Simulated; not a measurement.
# EuGa4: a relaxation, part 2 of 2

Aim: for EuGa4, find the bulk's equilibrium cell.

DFT PBE+U, scalar-relativistic, plane waves, PAW.

### 3 The relaxation

Contents of input.yaml:

```yaml
crystal:
  lattice:
    - [-2.2024600673, 2.2024600673, 5.3967564563]
    - [2.2024600673, -2.2024600673, 5.3967564563]
    - [2.2024600673, 2.2024600673, -5.3967564563]
  atoms:
    - { symbol: Eu, position: [0.0, 0.0, 0.0], spin: 7.65 }
    - { symbol: Ga, position: [0.75, 0.25, 0.5] }
    - { symbol: Ga, position: [0.25, 0.75, 0.5] }
    - { symbol: Ga, position: [0.38, 0.38, 0.0] }
    - { symbol: Ga, position: [0.62, 0.62, 0.0] }
basis:
  ecutwfc: 420
kpoints:
  mp_grid: { grid: [12, 12, 12] }
hamiltonian:
  xc: pbe
  hubbard: { sites: [{ species: Eu, l: f, u_eff: 6.0 }] }
scf:
  occupations: { method: gaussian, width: 0.1 }
  lower_state_search: "off"
output:
  forces: true
  stress: true
  eigenvalues: true
  populations: true
  write_density: true
  write_potential: true
  elf: true
  volumetric_format: npy
magnetization:
  spin_polarized: true
relax:
  adjacent_minimum: "off"
  f_tol: 0.005
  max_steps: 80
  cell: { stress_tol: 0.05 }
checkpoint:
  read: start.run
  write: ck
  compress: false
  write_wavefunctions: false
  write_every: 100000
```

On the command line:

```sh
dft run input.yaml --threads 8 --pin off --max-ram 14336MiB --backend cpu --events-out ev --progress --plain --runs-dir out
```

Output:

```text
Warning: checkpoint.read: spin seed differs: saved 8d924785e9b9…, current 54cb2d62cb0f…; the loaded state replaces the seed-built initial guess (but the starting_ns of a DFT+U solve that opens without the state's occupation matrices), so the run may converge into the producing seed's basin, or, where the symmetry group that follows from this deck's starting moments and starting_ns does not hold the saved magnetisation, lose that magnetisation at its first build. Where atoms have moved since the state was saved, this difference can also decide whether moments are moved with them. A self-consistent run of this deck without the state starts from its starting moments and, under a DFT+U term, its starting_ns
Warning: checkpoint.read: basis.fft_grid_basis: the saved state records [[1, 0, 1], [0, 1, 1], [0, 0, 1]]; without it this run's FFT boxes would lie on [[1, 0, 0], [0, 1, 0], [0, 0, 1]]; this run lays them on the saved basis, on which the saved density and orbitals are stored
Warning: RAYON_NUM_THREADS=8 ignored (pool sized by the plan → 8); use --threads N
Eu: projections on atomic orbitals take those of the free atom [Kr 4d10] 4f7 5s2 5p6 5d0 6s2, of charge +0.00 (hamiltonian.pseudopotentials.projection_atoms); the dataset's partial waves leave at most 1.0e-3 of an orbital's norm unspanned inside its sphere
Ga: projections on atomic orbitals take those of the free atom [Ar] 3d10 4s2 4p1, of charge +0.00 (hamiltonian.pseudopotentials.projection_atoms); the dataset's partial waves leave at most 1.1e-6 of an orbital's norm unspanned inside its sphere
Engine: dft, aarch64-unknown-linux-gnu
Pseudopotentials: kind: paw
Pseudopotential: Eu, paw, valence charge 17, recommended cutoff 420 eV (normal), Eu.paw
Pseudopotential: Ga, paw, valence charge 13, recommended cutoff 420 eV (normal), Ga.paw
Functional definition: PBE
  parameter kappa = 0.804
  parameter beta = 0.06672455060314922
  exchange = pbe_x(kappa = kappa, mu = beta*pi^2/3)
  correlation = pbe_c(beta = beta)
Crystal: 5 atoms, lattice volume = 104.715 Å³
Basis set: ecut = 420 eV, 2067 PW (Γ), FFT grids on a1+a3, a2+a3, a3, exchange–correlation on 60×60×90 points (8 copies of the dense FFT grid, shifted against one another)
Bands: 46, of which v1, the nominal top of the filled ones, is band 35 counted from 1 (34 counted from 0)
Symmetry: 16 space group operations
Space group: I4/mmm (ITA 139), of the structure as read, at distance tolerance 4.7e-5 Å
Magnetic group: BNS 139.531 (UNI 1191), of the structure as read, at distance tolerance 4.7e-5 Å
k-points: 163 of 1728
Non-local potential: Eu, projectors of the file, l = 0: 3, l = 1: 2, l = 2: 2, l = 3: 3
Non-local potential: Ga, projectors of the file, l = 0: 2, l = 1: 2, l = 2: 3, l = 3: 1
PAW form: soft (Blöchl's): semilocal exchange-correlation on the pseudo side does not see the compensation charge
PAW one-centre angular grid: Eu, 590 points (default); XC on 64 Gauss nodes
PAW one-centre angular grid: Ga, 590 points (default); XC on 64 Gauss nodes
Initial density: read from a saved state, or passed on in memory by an earlier SCF of this step, an earlier step, the calling program or the single point that the run made first
Stability of the state it starts from, as read at its close in the collinear treatment: not read negative (Ritz values of 1 − χ₀K, real part plus size of imaginary part, from 0.91 to 1.0, by its mixing steps under the symmetry group of the SCF that read it); nothing settles its magnetic order
Starting moments: Σ|m| = 7.65 μB on 1 of 5 sites; this step starts from the density that it was given
Initial wavefunctions: pseudopotential atomic-orbital guess
Functional: x = pbe(κ = 0.804, μ = 0.2195149727645171), c = pbe(β = 0.06672455060314922)
iter 1 solved again at ethr=7.73e-7 eV; its pass at ethr=3.10e-3 eV (dr2=5.33e-4 eV) is discarded
SCF iter   1: F=—  HF=-23900.483554 eV  |F-HF|=—  |Δ(HF+E_count)|=         —  Δρ=3.62e-4 (↑3.62e-4 ↓2.34e-4)  dr2=5.14e-4  dr2_m=1.53e-5  M=7.036 μB ∫|m|=7.207 μB  β_m=0.30  ethr=7.73e-7  ⟨swp⟩=2.8  Hψ=95660  notcnv=0
preconditioner: auto → Kerker (q_TF=auto, 2.545 Å⁻¹)  [metal: Δε(μ)=0.004 eV  Ē_g=16.096 eV  σ=0.100 eV  W_gap=0.02  n_scr=32 (ndim 8)  ℏωp=29.7 eV  f_vac=0.000  D(μ)=1.16/eV (n_scr^D=2)]
spin=Collinear: Kerker preconditioning applied to the charge; magnetization (m = ρ↑ − ρ↓) channel mixes plain (no charge-response kernel on spin).
SCF iter   2: F=—  HF=-23900.483532 eV  |F-HF|=—  |Δ(HF+E_count)|=   2.15e-5  Δρ=2.89e-4 (↑2.89e-4 ↓1.89e-4)  dr2=3.68e-4  dr2_m=8.57e-6  M=7.035 μB ∫|m|=7.207 μB  β_m=0.58  ethr=7.45e-7  ⟨swp⟩=1.0  Hψ=14996  notcnv=0
SCF iter   3: F=—  HF=-23900.483476 eV  |F-HF|=—  |Δ(HF+E_count)|=   5.63e-5  Δρ=6.27e-5 (↑6.27e-5 ↓5.36e-5)  dr2=3.39e-5  dr2_m=1.24e-7  M=7.033 μB ∫|m|=7.206 μB  β_m=0.62  ethr=5.33e-7  ⟨swp⟩=2.0  Hψ=20708  notcnv=0
SCF iter   4: F=—  HF=-23900.483468 eV  |F-HF|=—  |Δ(HF+E_count)|=   7.41e-6  Δρ=3.47e-5 (↑3.47e-5 ↓3.05e-5)  dr2=5.75e-6  dr2_m=2.38e-7  M=7.033 μB ∫|m|=7.206 μB  β_m=0.69  ethr=4.91e-8  ⟨swp⟩=2.0  Hψ=25100  notcnv=0
SCF iter   5: F=—  HF=-23900.483468 eV  |F-HF|=—  |Δ(HF+E_count)|=   1.07e-7  Δρ=1.02e-5 (↑1.02e-5 ↓8.32e-6)  dr2=3.93e-7  dr2_m=2.72e-8  M=7.033 μB ∫|m|=7.206 μB  β_m=0.83  ethr=8.33e-9  ⟨swp⟩=2.0  Hψ=24521  notcnv=0
SCF iter   6: F=-23900.483468 eV  HF=-23900.483468 eV  |F-HF|=4.70e-8  |Δ(HF+E_count)|=   1.20e-7  Δρ=5.34e-6 (↑5.34e-6 ↓3.58e-6)  dr2=8.88e-8  dr2_m=4.77e-9  M=7.033 μB ∫|m|=7.206 μB  ethr=1.45e-10  ⟨swp⟩=11.9  Hψ=115912  notcnv=0
SCF 1 converged in 6 iterations: F = -23900.483468 eV  dr2 = 8.88e-8
relax step   1: F+E_penalty+E_count = -23900.48346839 eV  Δ(F+E_penalty+E_count) = +0.000e0 eV  max|allowed force component| = 4.766e-1 eV/Å  Δτ_max = 0.0000 Å  P = +1.047 GPa  Ω = 104.715 Å³  (6 SCF iters, dr2 threshold 1.00e-7 eV, accepted)
[... 15 lines left out ...]
relax step   2: F+E_penalty+E_count = -23900.50878554 eV  Δ(F+E_penalty+E_count) = -2.532e-2 eV  max|allowed force component| = 7.564e-2 eV/Å  Δτ_max = 0.0287 Å  P = +0.166 GPa  Ω = 106.180 Å³  energy of the carried Pulay correction = -6.136e-4 eV  (7 SCF iters, dr2 threshold 5.00e-7 eV, accepted)
[... 10 lines left out ...]
relax step   3: F+E_penalty+E_count = -23900.50940778 eV  Δ(F+E_penalty+E_count) = -6.222e-4 eV  max|allowed force component| = 5.409e-3 eV/Å  Δτ_max = 0.0050 Å  P = +0.017 GPa  Ω = 106.478 Å³  energy of the carried Pulay correction = -7.372e-4 eV  (5 SCF iters, dr2 threshold 3.58e-7 eV, accepted)
[... 10 lines left out ...]
relax step   4: F+E_penalty+E_count = -23900.50939738 eV  Δ(F+E_penalty+E_count) = +1.040e-5 eV  max|allowed force component| = 3.618e-4 eV/Å  Δτ_max = 0.0005 Å  P = +0.002 GPa  Ω = 106.516 Å³  energy of the carried Pulay correction = -7.531e-4 eV  (5 SCF iters, dr2 threshold 1.83e-9 eV, accepted)
[... 13 lines left out ...]
relax step   5: F+E_penalty+E_count = -23900.51013415 eV  Δ(F+E_penalty+E_count) = -7.368e-4 eV  max|allowed force component| = 3.250e-4 eV/Å  Δτ_max = 0.0000 Å  P = -0.001 GPa  Ω = 106.516 Å³  stress off target by 1.25e-3 GPa  SCF on the basis re-selected at this cell (its energy is not comparable with the rows above)  (8 SCF iters)
basis re-selected at this cell: Δ(F+E_penalty+E_count) = -7.368e-4 eV, ΔP = -0.003 GPa vs the last step (what re-selecting the basis moved, of the pressure what is left beyond the Pulay correction that the steps carried, after the strain that the cell walked since its last selection, with what the two solves' SCF thresholds leave and, on support functions, any second-order correction that the steps lacked; it is no measure of the basis error at this ecutwfc). This SCF's stress stands 1.25e-3 GPa from its target on what of the cell is left free (relax.cell.stress_tol is 5.00e-2 GPa) and its largest allowed force component is 3.25e-4 eV/Å (relax.f_tol is 5.00e-3 eV/Å): within both
SCF converged after 8 iterations
Magnetization: 7.0309 μB (38.0155 up, 30.9845 down)
Absolute magnetization: 7.2012 μB (∫|ρ↑−ρ↓|, with the PAW one-centre terms)
Spin contamination: 0.0295 ħ² per cell (⟨S²⟩ above its minimum at these occupations)
Per-site moments (μB) at R_I (Å): [(6.951489958946697, 1.398054447856822), (-0.011574933081905783, 1.0914012018847143), (-0.011574933081905868, 1.0914012018847143), (-0.01333148709551492, 1.0372826641294626), (-0.013331487095514736, 1.0372826641294626)]
Free energy (F): -23900.510134 eV
Harris-Foulkes:  -23900.510134 eV  (|F-HF|=7.28e-12)
Internal energy: -23900.504383 eV  (E = F + TS)
E sigma→0 (E₀):  -23900.507259 eV
Entropy (-TS):   -0.005751 eV (-1.150 meV/atom)
Fermi energy:    10.632946 eV
--- Per-component energies (eV) ---
  E_band       = -128.103926
  E_kinetic    = 812.334873
  E_local      = -9259.119602  (includes V_loc(G=0)·N_el)
  E_nonlocal   = 2170.675065
  E_hartree    = 4230.692956
  E_xc         = -454.673703
  E_vxc        = -436.027409  (∫ρ·V_xc dr)
  E_hubbard    = 0.125490  (on-site DFT+U / exact-exchange correction)
  E_vhub       = -20.682491  (the Hubbard potential's part of the band-sum identity)
  E_paw        = -14337.828760  (= ΣΔE_a)
  E_vpaw       = -1856.669857  (= ΣTr[D̂ρ^β])
  E_aug_tail   = -0.000439  (compensation charges beyond the density's cutoff)
  E_ewald      = -7062.710264
  E_smearing   = -0.005751  (= −TS)
  E_closure    = 0.000000  (closes the sum)
  Σ components = -23900.510134   (vs F -23900.510134, Δ=0.00e0)
--- Forces (eV/Å), atoms counted from 1 ---
  atom   1  Eu     0.00000000    -0.00000000     0.00000000
  atom   2  Ga    -0.00000000     0.00000000     0.00000000
  atom   3  Ga     0.00000000     0.00000000     0.00000000
  atom   4  Ga     0.00000000     0.00000000    -0.00032503
  atom   5  Ga     0.00000000     0.00000000     0.00032503
  max |Σ_I F_I| component: 4.51e-17 eV/Å
--- Stress (GPa, compression-positive) ---
       -0.001254       0.000000       0.000000
        0.000000      -0.001254      -0.000000
        0.000000       0.000000       0.000926
  P = ⅓ Tr σ = -0.0005 GPa (-0.005 kbar)
--- Band table (eV; the first three rows and the last of 326) ---
  k-point 0 ↑: bands = ["-30.1517", "-9.0765", "-8.9913", "-8.9913", "-4.4980", "-4.4853", "-4.4613", "-4.4613", "-4.4049", "-4.4011", "-4.3200", "-4.3200", "-4.3040", "-4.2144", "-4.2047", "-4.1477", "-4.1428", "-4.1369", "-4.1369", "-4.1204", "-4.0915", "-4.0737", "-4.0737", "-4.0722", "0.1476", "5.3377", "5.7251", "7.4307", "8.2190", "8.2190", "8.2196", "8.2196", "8.2885", "8.2885", "8.3049", "8.3388", "8.6680", "10.2012", "11.3323", "11.3323", "11.8873", "13.4274", "13.6770", "14.6985", "15.1735", "15.1735"]
[... 3 lines left out ...]
Occupation matrices written to <dir>
--- Relaxed structure (4 steps of the walk, 4 accepted, 1 SCFs on fresh bases) ---
  F+E_penalty+E_count = -23900.51013415 eV   max|allowed force component| = 3.250e-4 eV/Å   (the final SCF, on the basis selected at the relaxed cell)
  cell:  # Å, volume = 106.5163 Å³
    - [-2.2255333767290795, 2.2255333767290795, 5.376351712095344]
    - [2.2255333767290795, -2.2255333767290795, 5.376351712095344]
    - [2.2255333767290795, 2.2255333767290795, -5.376351712095344]
  atoms:
    - { symbol: Eu, position: [-4.959742092719374e-35, 6.92041148749962e-35, 1.9606693947802462e-35] }
    - { symbol: Ga, position: [0.7499999999999999, 0.25000000000000006, 0.49999999999999994] }
    - { symbol: Ga, position: [0.25000000000000006, 0.7499999999999999, 0.49999999999999994] }
    - { symbol: Ga, position: [0.38307012008456315, 0.38307012008456315, -9.540999572494444e-35] }
    - { symbol: Ga, position: [0.6169298799154369, 0.6169298799154369, 1.1110142070399577e-35] }
--- Löwdin populations: 5 sites ---
  site symbol       q [e]    m [muB]
     0     Eu     16.5932     7.1178
     1     Ga     13.0223    -0.0162
     2     Ga     13.0223    -0.0162
     3     Ga     13.1523    -0.0269
     4     Ga     13.1523    -0.0269
  spilling = 0.000836 (of n_electrons = 69.000000)
```

Wall time 2.2 min (8 threads of Arm Neoverse N1, shared host); peak memory 1.9 GiB.

The steps of the relaxation:

| step | energy from step 1 (eV/cell) | largest force component (eV/Å) | pressure (GPa) | volume (Å³) |
| --- | --- | --- | --- | --- |
| 1 | 0.0000 | 0.4766 | 1.05 | 104.71 |
| 2 | -0.0253 | 0.0756 | 0.17 | 106.18 |
| 3 | -0.0259 | 0.0054 | 0.02 | 106.48 |
| 4 | -0.0259 | 0.0004 | 0.00 | 106.52 |
| 5 | -0.0267 | 0.0003 | 0.00 | 106.52 |

Step 1 is the start. Step 5 repeats the geometry before it on a plane-wave basis chosen anew for that cell, so its energy need not be comparable with the rows above.

Lengths and angles in the start's conventional setting:

|  | before | after | change |
| --- | --- | --- | --- |
| a (Å) | 4.405 | 4.451 | +1.0 % |
| b (Å) | 4.405 | 4.451 | +1.0 % |
| c (Å) | 10.794 | 10.753 | -0.4 % |
| volume (Å³/atom) | 20.94 | 21.30 | +1.7 % |
| shortest distance (Å) | 2.590 | 2.515 | -2.9 % |
| space group (0.01 Å) | I4/mmm | I4/mmm | same |

The run keeps the 16 symmetry operations of the start, so it could not have lowered the symmetry.

start.run is the saved state of the run that this one goes on from.

By site:

```tsv
atom	moment in the atom's sphere (μB)	Löwdin electrons
Eu1	6.95	16.59
Ga2	-0.01	13.02
Ga3	-0.01	13.02
Ga4	-0.01	13.15
Ga5	-0.01	13.15
```

The maps below are laid out on this run's own conventional cell (a, b, c = 4.451, 4.451, 10.753 Å).

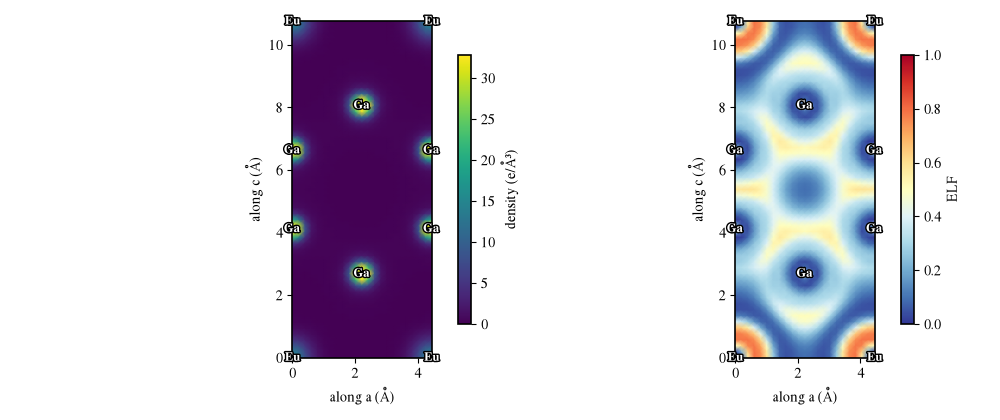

Density (left) and ELF (right) in a lattice plane of the grid's cell (edges 4.45 and 10.75 Å, at 0.000 of the third edge), which holds Eu and Ga. Only atoms in the plane are labelled; the density scale stops at 32.82 e/Å³. Both are smooth fields of the valence electrons: close to the nuclei they are not physical.

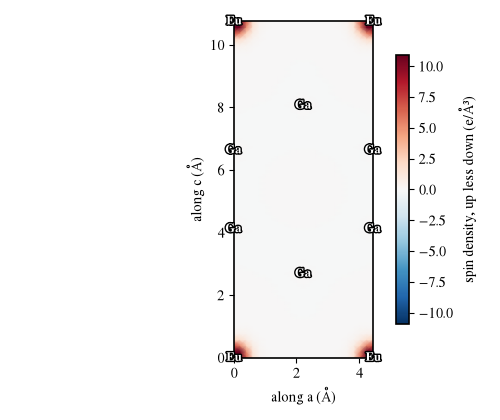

Spin density in a lattice plane of the grid's cell (edges 4.45 and 10.75 Å, at 0.000 of the third edge), which holds Eu and Ga.

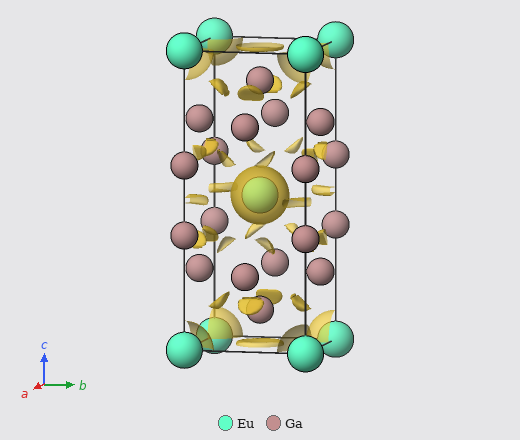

Surface of ELF = 0.53, drawn in one cell.

Maxima of ELF outside the ion cores: 0.59 between the atoms, 1.3 Å from Ga.

### 4 Outcome

The summary covers parts 1 to 2.

| quantity | value |
| --- | --- |
| bulk: relaxed cell (conventional) | a = 4.451 Å, b = 4.451 Å, c = 10.753 Å, α = 90.00°, β = 90.00°, γ = 90.00° |
| bulk: space group (0.01 Å) | I4/mmm (No. 139) |
| bulk: volume | 21.30 Å³/atom |
| bulk: total moment | 7.03 μB/cell |

What this shows: Relaxation raised the bulk's volume by 1.7 %. Measured lattice constant a of EuGa4: 4.3889 Å (30 K; “Magnetic structure of divalent europium compound EuGa4 studied by single crystal time-of-flight neutron diffraction”, 2016, arxiv:1607.02239). This calculation gives 4.451 Å (+1.4 %). 4 values of this kind are on record (4.3795 to 4.39564 Å); this one was drawn at random among those near their median, those with a stated uncertainty first. A measured lattice constant c of EuGa4 is 10.6612 Å (300 K; powder; “Weyl nodal ring states and Landau quantization with very large magnetoresistance in square-net magnet EuGa4”, 2022, arxiv:2208.06407); the calculated 10.753 Å misses it by +0.9 %. 4 values of this kind are on record (10.6302 to 10.672 Å); this one was drawn at random among those near their median, those with a stated uncertainty first. That is the cell relaxed with PBE+U, without thermal expansion or zero-point motion. Other magnetic orders or occupations could lie lower; they were not searched in full. Spin-orbit coupling is left out for Eu.
